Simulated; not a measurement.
## Au (Fm-3m): ballistic conductance

Aim: how many channels does Au (Fm-3m) offer at the Fermi level, and how does that depend on direction?

Program: an electronic-structure code. Level of theory: plane-wave DFT, PBE, fully relativistic PAW files, spin-orbit coupling; ballistic transport by layer matching (Landauer), zero bias. Results are calculated unless marked as measured.

**1. The structure**

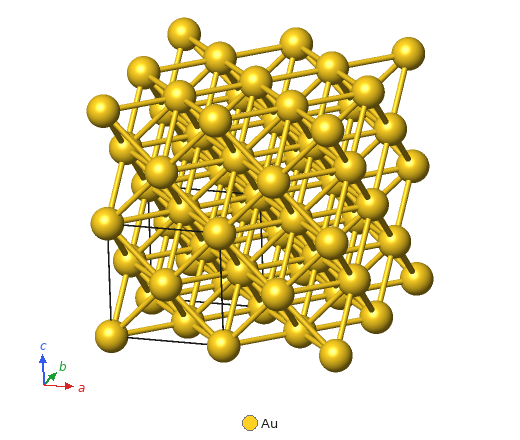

The cell as given, slightly off an axis (gold yellow). 2×2×2 cells are drawn. This picture shows the conventional cell, with its axes. Some periodic images of atoms are drawn too.

Coordinates:

```cif
data_structure
_symmetry_space_group_name_H-M 'Fm-3m'
_symmetry_Int_Tables_number 225
_cell_length_a 4.0700
_cell_length_b 4.0700
_cell_length_c 4.0700
_cell_angle_alpha 90.000
_cell_angle_beta 90.000
_cell_angle_gamma 90.000
_cell_volume 67.42
loop_
_atom_site_label
_atom_site_type_symbol
_atom_site_symmetry_multiplicity
_atom_site_Wyckoff_symbol
_atom_site_fract_x
_atom_site_fract_y
_atom_site_fract_z
_atom_site_occupancy
Au1 Au 4 a 0.00000 0.00000 0.00000 1
```

**2. The bulk crystal**

A single point of the primitive cell comes first: the pressure and the density of states show where the cell and the Fermi level stand.

File input.yaml:

```yaml
crystal:
  lattice:
    - [0.0, 2.035, 2.035]
    - [2.035, 0.0, 2.035]
    - [2.035, 2.035, 0.0]
  atoms:
    - { symbol: Au, position: [0.0, 0.0, 0.0] }
hamiltonian:
  xc: pbe
  pseudopotentials: { kind: paw_fr }
scf:
  occupations: { method: methfessel_paxton, width: 0.1 }
magnetization:
  noncollinear: true
  spin_orbit: true
kpoints:
  mp_grid: { grid: [17, 17, 17] }
output:
  dos: { projected: false, e_range: [-8, 6], de: 0.05 }
  forces: true
  stress: true
```

On the command line:

```sh
$ dft run input.yaml --threads 2 --pin off --max-ram 4096MiB --backend cpu --events-out ev --progress --plain --runs-dir out
```

Numbers of over 12 decimals in the logs are rounded to 6 here.

What it wrote:

```text
Engine: dft, x86_64-unknown-linux-gnu
Pseudopotentials: kind: paw_fr
Pseudopotential: Au, paw_fr, valence charge 19, recommended cutoff 420 eV (normal), Au.paw#standard-fr
Functional definition: PBE
  parameter kappa = 0.804
  parameter beta = 0.066725
  exchange = pbe_x(kappa = kappa, mu = beta*pi^2/3)
  correlation = pbe_c(beta = beta)
non-collinear run that drives no moment, with spin-orbit: no starting moment large enough to seed its density (crystal.atoms[].spin), no starting occupations that ask for one, no magnetisation constraint and no magnetic field, so the semilocal B_xc is pinned to zero
Crystal: 1 atoms, lattice volume = 16.855 Å³
Basis set: ecut = 420 eV, 331 PW (Γ), exchange–correlation on 40×40×40 points (8 copies of the dense FFT grid, shifted against one another)
Bands: 28, of which v1, the nominal top of the filled ones, is band 19 counted from 1 (18 counted from 0)
Symmetry: 48 space group operations + 48 with time reversal
Magnetic group: BNS 225.117 (UNI 1619), of the structure as read, at distance tolerance 2.6e-5 Å
k-points: 165 of 4913
Projection manifold: j_resolved (fully-relativistic pseudo-atomic orbitals)
Non-local potential: Au, projectors of the file, l = 0: 3, l = 1: 4, l = 2: 4, l = 3: 2
PAW form: soft (Blöchl's): semilocal exchange-correlation on the pseudo side does not see the compensation charge
PAW one-centre angular grid: Au, 590 points (default); XC on 64 Gauss nodes
Initial density: superposition of atomic densities (chi_scale 0.1, normalization cell)
Initial wavefunctions: pseudopotential atomic-orbital guess
Functional: x = pbe(κ = 0.804, μ = 0.219515), c = pbe(β = 0.066725)
SCF iter   1: F=—  HF=-13187.051804 eV  |F-HF|=—  |Δ(HF+E_count)|=         —  Δρ=7.04e-2  dr2=9.14e-1  dr2_m=0.00e0 (ungated)  ethr=3.10e-3  |M|=0.00e0 ∫|m|=0.00e0 μB  |m|>n=0.0e0 m-floor=0.0e0 τ_xc=0.0e0  β_m=0.30  ⟨swp⟩=7.2  Hψ=11080  notcnv=0  defer=62
preconditioner: auto → none  [metal: Δε(μ)=0.015 eV  Ē_g=15.708 eV  σ=0.100 eV  W_gap=0.13  n_scr=8 (ndim 8)  ℏωp=30.0 eV  f_vac=0.000  D(μ)=0.29/eV (n_scr^D=0)  sad-step TF]
SCF iter   2: F=—  HF=-13186.900610 eV  |F-HF|=—  |Δ(HF+E_count)|=   1.51e-1  S|Δr|=    0.00e0  Δρ=4.75e-2  dr2=4.14e-1  dr2_m=0.00e0 (ungated)  ethr=3.10e-3  |M|=0.00e0 ∫|m|=0.00e0 μB  |m|>n=0.0e0 m-floor=0.0e0 τ_xc=0.0e0  β_m=0.59  ⟨swp⟩=2.0  Hψ=3389  notcnv=0  defer=412
SCF iter   3: F=—  HF=-13186.777292 eV  |F-HF|=—  |Δ(HF+E_count)|=   1.23e-1  S|Δr|=    0.00e0  Δρ=6.77e-3  dr2=3.20e-3  dr2_m=0.00e0 (ungated)  ethr=2.18e-3  |M|=0.00e0 ∫|m|=0.00e0 μB  |m|>n=0.0e0 m-floor=0.0e0 τ_xc=0.0e0  β_m=0.78  ⟨swp⟩=2.0  Hψ=3381  notcnv=0  defer=484
SCF iter   4: F=—  HF=-13186.779871 eV  |F-HF|=—  |Δ(HF+E_count)|=   2.58e-3  S|Δr|=    0.00e0  Δρ=3.66e-4  dr2=5.88e-6  dr2_m=0.00e0 (ungated)  ethr=1.68e-5  |M|=0.00e0 ∫|m|=0.00e0 μB  |m|>n=0.0e0 m-floor=0.0e0 τ_xc=0.0e0  β_m=0.89  ⟨swp⟩=2.0  Hψ=3742  notcnv=0  defer=492
SCF iter   5: F=—  HF=-13186.779872 eV  |F-HF|=—  |Δ(HF+E_count)|=   1.35e-6  S|Δr|=    0.00e0  Δρ=2.59e-4  dr2=9.67e-6  dr2_m=0.00e0 (ungated)  ethr=3.09e-8  |M|=0.00e0 ∫|m|=0.00e0 μB  |m|>n=0.0e0 m-floor=0.0e0 τ_xc=0.0e0  β_m=0.85  ⟨swp⟩=2.0  Hψ=3650  notcnv=0  defer=492
SCF iter   6: F=-13186.779869 eV  HF=-13186.779869 eV  |F-HF|=1.87e-8  |Δ(HF+E_count)|=   2.87e-6  S|Δr|=    0.00e0  Δρ=1.58e-5  dr2=3.67e-8  dr2_m=0.00e0 (ungated)  ethr=5.26e-10  |M|=0.00e0 ∫|m|=0.00e0 μB  |m|>n=0.0e0 m-floor=0.0e0 τ_xc=0.0e0  ⟨swp⟩=8.0  Hψ=12440  notcnv=0
SCF 1 converged in 6 iterations: F = -13186.779869 eV  dr2 = 3.67e-8
  greatest PAW one-centre occupation: 1.000 electrons in one spin orbital (limit 2), on the Au atom at site 0 (counted from 0), in its partial waves of l = 0
SCF converged after 6 iterations
Stability not checked: this state was not tested for a lower state beside it, because cold or Methfessel-Paxton smearing, or corrected tetrahedra, fill the levels in a way that the test cannot read (fill_not_monotonic; see scf.lower_state_search)
Magnetization: |M| = 0.0000 μB,  M = (+0.0000, +0.0000, +0.0000) μB
Absolute magnetization: 0.0000 μB (∫|m|)
  site 0: m = (+0.0000, +0.0000, +0.0000) μB, |m| = 0.0000 μB  (R = 1.19 Å)
Free energy (F): -13186.779869 eV
Harris-Foulkes:  -13186.779869 eV  (|F-HF|=1.87e-8)
Internal energy: -13186.780349 eV  (E = F + TS)
E sigma→0 (E₀):  -13186.779989 eV
Entropy (-TS):   0.000480 eV (0.480 meV/atom)
Fermi energy:    21.163040 eV
--- Per-component energies (eV) ---
  E_band       = -208.455587
  E_kinetic    = 605.185247
  E_local      = -1680.102595  (includes V_loc(G=0)·N_el)
  E_nonlocal   = 60.728156
  E_hartree    = 718.577169
  E_xc         = -228.666447
  E_vxc        = -276.133730  (∫ρ·V_xc dr)
  E_paw        = -9734.572043  (= ΣΔE_a)
  E_vpaw       = -355.298540  (= ΣTr[D̂ρ^β])
  E_aug_tail   = 0.001394  (compensation charges beyond the density's cutoff)
  E_ewald      = -2927.931232
  E_smearing   = 0.000480  (= −TS)
  E_closure    = -0.000000  (closes the sum)
  Σ components = -13186.779869   (vs F -13186.779869, Δ=0.00e0)
--- Forces (eV/Å), atoms counted from 1 ---
  atom   1  Au    -0.00000000     0.00000000    -0.00000000
  max |Σ_I F_I| component: 1.63e-29 eV/Å
--- Stress (GPa, compression-positive) ---
        9.068179       0.000000      -0.000000
       -0.000000       9.068179      -0.000000
       -0.000000      -0.000000       9.068179
  P = ⅓ Tr σ = 9.0682 GPa (90.682 kbar)
--- Band table (eV; the first three rows and the last of 165) ---
  k-point 0: bands = [... 15 lower, 16.7856, 18.0245, 18.0245, 18.0245, 18.0245, 35.4215, 35.4215, 38.6262, ... 5 higher]
  k-point 1: bands = [... 15 lower, 16.8033, 17.9853, 17.9853, 18.0305, 18.0305, 35.5681, 35.5681, 38.2810, ... 5 higher]
  k-point 2: bands = [... 15 lower, 16.8747, 17.8825, 17.8825, 18.0637, 18.0637, 35.8656, 35.8656, 36.9381, ... 5 higher]
  k-point 164: bands = [... 15 lower, 17.8000, 19.3534, 19.3534, 25.3183, 25.3183, 26.7765, 26.7765, 27.9869, ... 5 higher]
```

Run time: 2.9 s. Hardware: 2 threads of AMD EPYC 9R45, shared host; peak memory 0.48 GiB.

This step gave:

```yaml
free_energy: -13186.7799 eV
energy_at_zero_smearing: -13186.7800 eV
fermi_energy: 21.16 eV
pressure: 9.068 GPa
```

The density of states has structure finer than the step of the table below, so its rows give means over 0.5 eV, whole bins alone (the curve runs from -8 to 6 eV). Peaks (eV: height): -6.00: 2.72, -5.85: 3.02, -5.70: 3.12, -5.30: 3.54, -4.50: 2.61, -3.50: 2.66, -2.20: 2.79.

Cut short of the highest computed levels, where the bands run out. Table of density of states by energy, zero at the Fermi level; means over each step:

| energy (eV) | density of states (states/eV a cell) |
| --- | --- |
| -7.5 | 0.762 |
| -7.0 | 1.82 |
| -6.5 | 1.75 |
| -6.0 | 2.06 |
| -5.5 | 1.91 |
| -5.0 | 1.61 |
| -4.5 | 1.10 |
| -4.0 | 1.87 |
| -3.5 | 2.12 |
| -3.0 | 1.67 |
| -2.5 | 1.76 |
| -2.0 | 1.78 |
| -1.5 | 0.486 |
| -1.0 | 0.318 |
| -0.5 | 0.302 |
| 0.0 | 0.300 |
| 0.5 | 0.294 |
| 1.0 | 0.291 |
| 1.5 | 0.276 |
| 2.0 | 0.262 |
| 2.5 | 0.258 |
| 3.0 | 0.310 |
| 3.5 | 0.350 |
| 4.0 | 0.259 |
| 4.5 | 0.304 |
| 5.0 | 0.388 |
| 5.5 | 0.402 |

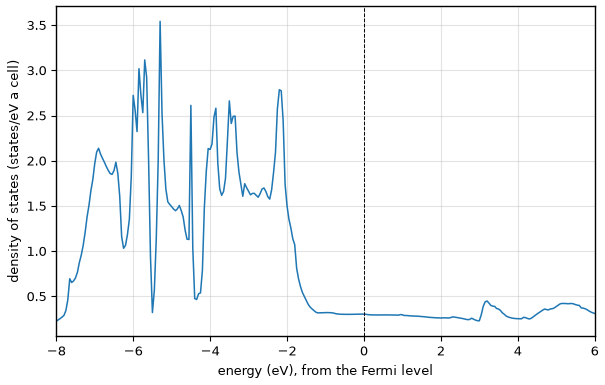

Density of states, plotted against energy.

The pressure of 9.1 GPa shows that this functional would expand the cell, by an amount that the stiffness sets; the lattice is kept as given.

**3. Current along the normal of (100)**

System of this step: Au. It takes space group Fm-3m (No. 225, cubic). The conventional cell has a = 4.070 Å, b = 4.070 Å, c = 4.070 Å, α = 90.00°, β = 90.00°, γ = 90.00°. Nearest to Au lie 12 Au at 2.88 Å. built on the (1 0 0) plane.

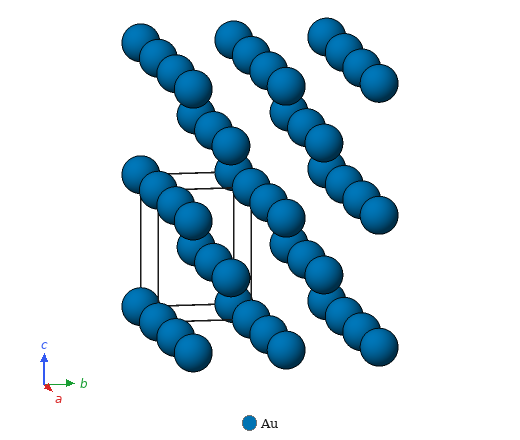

The cell of this step (gold blue). 3×2×2 cells are drawn. Some periodic images of atoms are drawn too.

input.yaml, the sections that differ from step 2:

```yaml
crystal:
  lattice:
    - [2.8779245994, 0.0, 0.0]
    - [0.0, 2.8779245994, 0.0]
    - [0.0, 0.0, 4.07]
  atoms:
    - { symbol: Au, position: [0.0, 0.0, 0.0] }
    - { symbol: Au, position: [0.5, 0.5, 0.5] }
kpoints:
  mp_grid: { grid: [14, 14, 10] }
output:
  transmission:
    leads: [[0, 0]]
    kmesh: [26, 26]
    e_range: [-0.27, 0.27]
    de: 0.036
# hamiltonian, scf, magnetization: as in step 2
```

What it wrote:

```text
[...]
Crystal: 2 atoms, lattice volume = 33.710 Å³
Basis set: ecut = 420 eV, 673 PW (Γ)
Bands: 46, of which v1, the nominal top of the filled ones, is band 38 counted from 1 (37 counted from 0)
Symmetry: 32 space group operations + 32 with time reversal
[...]
k-points: 216 of 1960
Projection manifold: j_resolved (fully-relativistic pseudo-atomic orbitals)
[...]
SCF iter   1: F=—  HF=-26374.098510 eV  |F-HF|=—  |Δ(HF+E_count)|=         —  Δρ=6.91e-2  dr2=1.76e0  dr2_m=0.00e0 (ungated)  ethr=3.10e-3  |M|=0.00e0 ∫|m|=0.00e0 μB  |m|>n=0.0e0 m-floor=0.0e0 τ_xc=0.0e0  β_m=0.30  ⟨swp⟩=7.0  Hψ=21659  notcnv=0  defer=94
[...]
spin=Noncollinear: Kerker preconditioning applied to the charge; magnetization (m_x, m_y, m_z) channels mix plain (no charge-response kernel on spin).
SCF iter   2: F=—  HF=-26373.801854 eV  |F-HF|=—  |Δ(HF+E_count)|=   2.97e-1  S|Δr|=    0.00e0  Δρ=4.76e-2  dr2=8.32e-1  dr2_m=0.00e0 (ungated)  ethr=3.10e-3  |M|=0.00e0 ∫|m|=0.00e0 μB  |m|>n=0.0e0 m-floor=0.0e0 τ_xc=0.0e0  β_m=0.61  ⟨swp⟩=2.0  Hψ=6351  notcnv=0  defer=600
[...]
SCF iter   8: F=-26373.559799 eV  HF=-26373.559799 eV  |F-HF|=7.17e-10  |Δ(HF+E_count)|=   3.21e-8  S|Δr|=    0.00e0  Δρ=3.88e-6  dr2=3.50e-9  dr2_m=0.00e0 (ungated)  ethr=2.63e-10  |M|=0.00e0 ∫|m|=0.00e0 μB  |m|>n=0.0e0 m-floor=0.0e0 τ_xc=0.0e0  ⟨swp⟩=7.6  Hψ=14272  notcnv=0
SCF 1 converged in 8 iterations: F = -26373.559799 eV  dr2 = 3.50e-9
[...]
transmission: 66 of 630 steps passed
transmission: 126 of 630 steps passed
[...]
transmission: 630 of 630 steps passed
SCF converged after 8 iterations
[...]
Magnetization: |M| = 0.0000 μB,  M = (+0.0000, +0.0000, +0.0000) μB
Absolute magnetization: 0.0000 μB (∫|m|)
  site 0: m = (+0.0000, +0.0000, +0.0000) μB, |m| = 0.0000 μB  (R = 1.19 Å)
  site 1: m = (+0.0000, +0.0000, +0.0000) μB, |m| = 0.0000 μB  (R = 1.19 Å)
Free energy (F): -26373.559799 eV
[...]
Internal energy: -26373.559421 eV  (E = F + TS)
E sigma→0 (E₀):  -26373.559704 eV
Entropy (-TS):   -0.000377 eV (-0.189 meV/atom)
Fermi energy:    21.080301 eV
[...]
--- Band table (eV; the first three rows and the last of 216) ---
  k-point 0: bands = [... 34 lower, 18.9560, 18.9560, 19.9788, 19.9788, 21.7239, 21.7239, 26.8903, 26.8903, ... 4 higher]
  k-point 1: bands = [... 34 lower, 18.8147, 18.8147, 19.8743, 19.8743, 21.0469, 21.0469, 27.7296, 27.7296, ... 4 higher]
  k-point 2: bands = [... 34 lower, 18.5627, 18.5627, 19.5996, 19.5996, 19.7795, 19.7795, 29.4701, 29.4701, ... 4 higher]
  k-point 215: bands = [... 34 lower, 19.4035, 19.4035, 25.7627, 25.7627, 25.7627, 25.7627, 26.5610, 26.5610, ... 4 higher]
--- Transmission ---
  basis      : 69 plane waves across, 6 finite elements along
  points     : 105, standing for a mesh of 26 x 26
  filling    : by the input's occupations and mesh, since the crystals that have channels conduct as metals do. If one of these is a semiconductor, that mesh has misplaced its level
  energies   : 16 from -0.270000 to 0.270000 eV about the Fermi level, 0.036000 eV apart; the leads are filled to 0.000000 eV, and channels, transmission and decay are at 0.018000 eV
  crystal 0  : Au2, at the sites [0, 0], period 4.0700 Å: whole cells are its period
    offset         : up to 0.0000 Å between an atom of the period and one for which it stands
    filled         : 20.8 meV over the level at which it is neutral
    channels       : 1.908284e0 of both spins
    conductance    : 8.9099e14 S/m² at 300 K; may be off by some 0.0 % by where its bands' edges are placed, 5.0 % from the k-mesh, 0.3 % from the distance to neutral
    slowest decay  : 0.0786 /Å at (0.4615, 0.4615)
```

Run time: 97 s. Hardware: 2 threads; peak memory 0.75 GiB; 3.2 min of CPU time.

Numbers from this step:

```yaml
free_energy: -26373.5598 eV
energy_at_zero_smearing: -26373.5597 eV
fermi_energy: 21.08 eV
cell_area: 8.282 Å²
ballistic_conductance_of_the_lead: 8.91e14 S/m²
estimated_errors_of_the_lead_s_conductance: 0, 5, 0.3 % (band edges, k-mesh, distance from neutral)
lead_conductance_per_cell: 0.9524 G₀
```

Both spins together. Table of open channels, zone mean, lead by energy, zero at the Fermi level:

| energy (eV) | open channels, zone mean, lead |
| --- | --- |
| -0.270 | 1.84 |
| -0.234 | 1.81 |
| -0.198 | 1.81 |
| -0.162 | 1.84 |
| -0.126 | 1.84 |
| -0.090 | 1.88 |
| -0.054 | 1.88 |
| -0.018 | 1.91 |
| 0.018 | 1.91 |
| 0.054 | 1.91 |
| 0.090 | 1.93 |
| 0.126 | 1.93 |
| 0.162 | 1.93 |
| 0.198 | 1.93 |
| 0.234 | 1.94 |
| 0.270 | 1.94 |

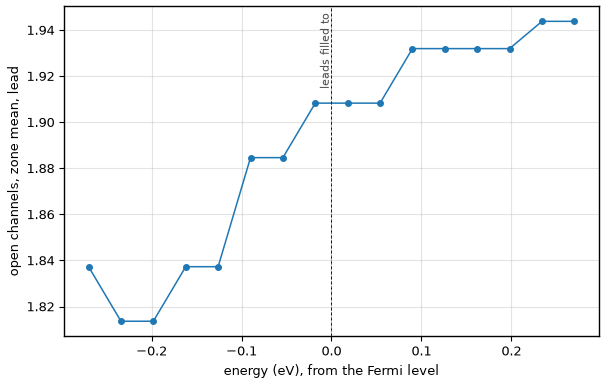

Open channels, zone mean, lead, plotted against energy.

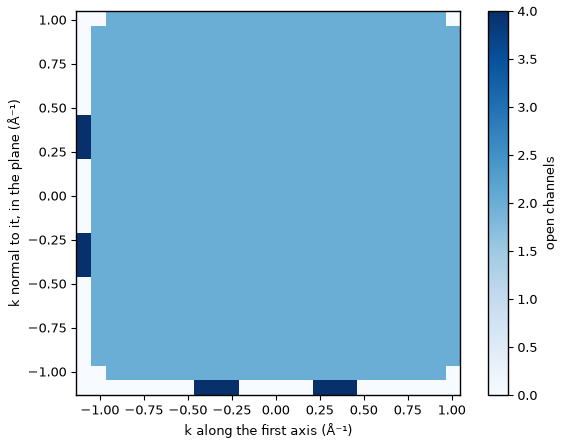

Open channels over k1 and k2. At -0.0180 eV from the Fermi level (the log's summary may quote the solved energy on the other side of it), spin spinor.

Spin spinor, k parallel (0, 0); listed up to 1.5 Å⁻¹. Im kz of the slowest decaying states against energy, zero at the Fermi level:

| energy (eV) | decay 1 (Å⁻¹) | decay 2 (Å⁻¹) | decay 3 (Å⁻¹) | decay 4 (Å⁻¹) |
| --- | --- | --- | --- | --- |
| -0.270 | 0.382 | 0.485 | 0.869 | 0.894 |
| -0.234 | 0.388 | 0.488 | 0.874 | 0.895 |
| -0.198 | 0.395 | 0.491 | 0.879 | 0.897 |
| -0.162 | 0.401 | 0.494 | 0.884 | 0.898 |
| -0.126 | 0.407 | 0.497 | 0.889 | 0.899 |
| -0.090 | 0.412 | 0.500 | 0.894 | 0.901 |
| -0.054 | 0.418 | 0.502 | 0.899 | 0.902 |
| -0.018 | 0.423 | 0.505 | 0.903 | 0.904 |
| 0.018 | 0.428 | 0.507 | 0.905 | 0.909 |
| 0.054 | 0.433 | 0.510 | 0.906 | 0.914 |
| 0.090 | 0.438 | 0.512 | 0.907 | 0.919 |
| 0.126 | 0.443 | 0.515 | 0.908 | 0.924 |
| 0.162 | 0.447 | 0.517 | 0.909 | 0.929 |
| 0.198 | 0.452 | 0.519 | 0.911 | 0.934 |
| 0.234 | 0.456 | 0.522 | 0.912 | 0.939 |
| 0.270 | 0.461 | 0.524 | 0.913 | 0.944 |

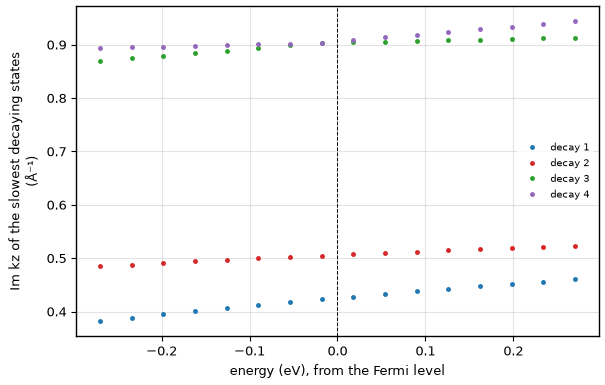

Im kz of the slowest decaying states, plotted against energy.

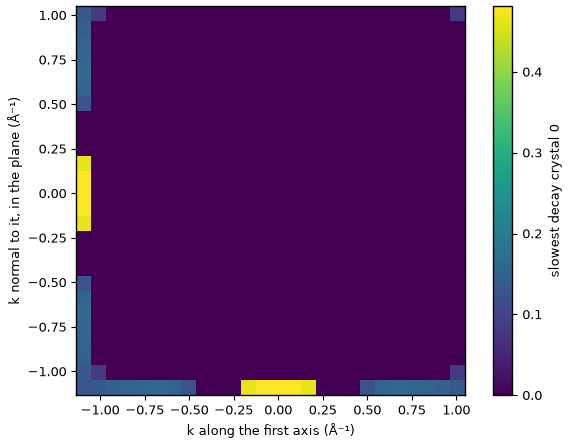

Slowest decay crystal 0 over k1 and k2. At -0.0180 eV from the Fermi level (the log's summary may quote the solved energy on the other side of it), spin spinor.

The program's largest error estimate for it is 5 %, from the k-mesh.

By hand: G/A = G0 N/A = 7.748×10⁻⁵ S × 0.9524 / 8.282×10⁻²⁰ m² = 0.891×10¹⁵ S/m², with N the thermal mean of the channels per spin.

[end of part 1 of 3]

[Logs are printed without paths, hosts, clocks, repeated set-up lines and the standing remarks that a program may print on its own settings, such as how far it seeks lower states.]

[Hosts, paths, dates, database ids (printed as entryN), source tags and the programs' standing remarks are cut or masked in the printed files.]
